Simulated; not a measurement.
System: Sb₅Se, space group P-62m, 6 atoms in the cell.

```xyz
6
Lattice="7.0344 0.0000 0.0000 -3.5172 6.0920 0.0000 0.0000 0.0000 4.0520" Properties=species:S:1:pos:R:3 pbc="T T T"
Sb   -2.3791    4.1208    2.0260
Sb    4.7583    0.0000    2.0260
Sb    1.1381    1.9712    2.0260
Sb    3.5172    2.0307    0.0000
Sb    0.0000    4.0613    0.0000
Se    0.0000    0.0000    0.0000
```

Computed with an electronic-structure code: DFT PBE, scalar-relativistic, plane waves, PAW, no spin polarisation, 6×6×10 k mesh, 420 eV cutoff.

Predict the main features of the band structure. The path is Γ–M–K–Γ–A–L–H–A|L–M|H–K.

A metal: 5 bands cross the Fermi level along this path. Bands cross the Fermi level on Γ–M, K–Γ, Γ–A, A–L, L–H, H–A, L–M and H–K, and not on M–K. At K the nearest levels lie 1.58 eV below and 0.96 eV above the Fermi level.

The structure is an invented one, so it need not be a known or stable phase.

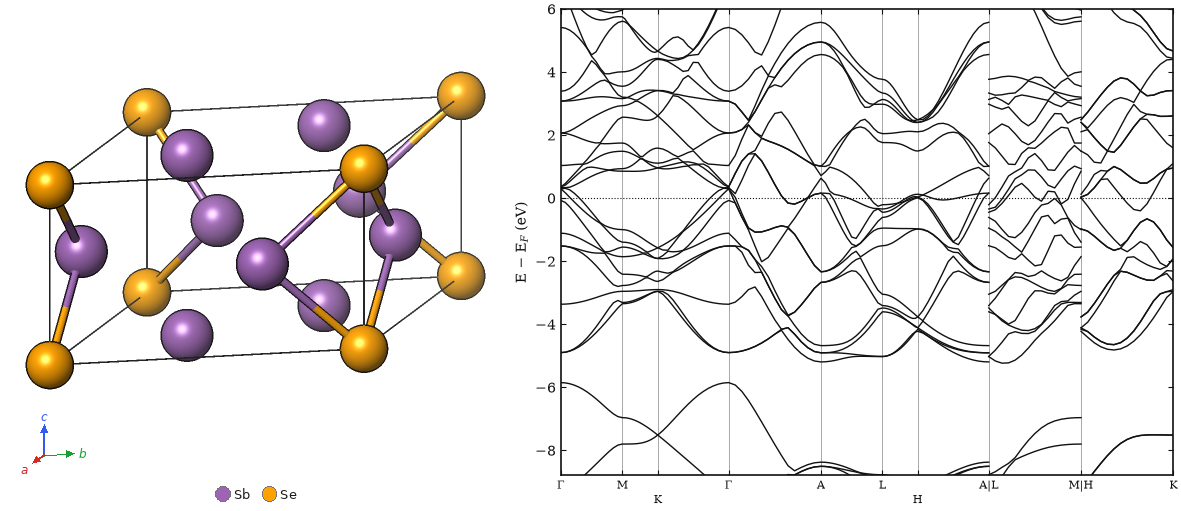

Band structure, beside the structure. Energies are counted from the Fermi level.

Timing: the PBE single point behind this (6 atoms in its input) needed 2.8 min (wall time) on one thread of Intel Xeon Platinum 8488C (Sapphire Rapids), with a peak memory of 1 GiB. The host was shared with other jobs. The program was a development build.
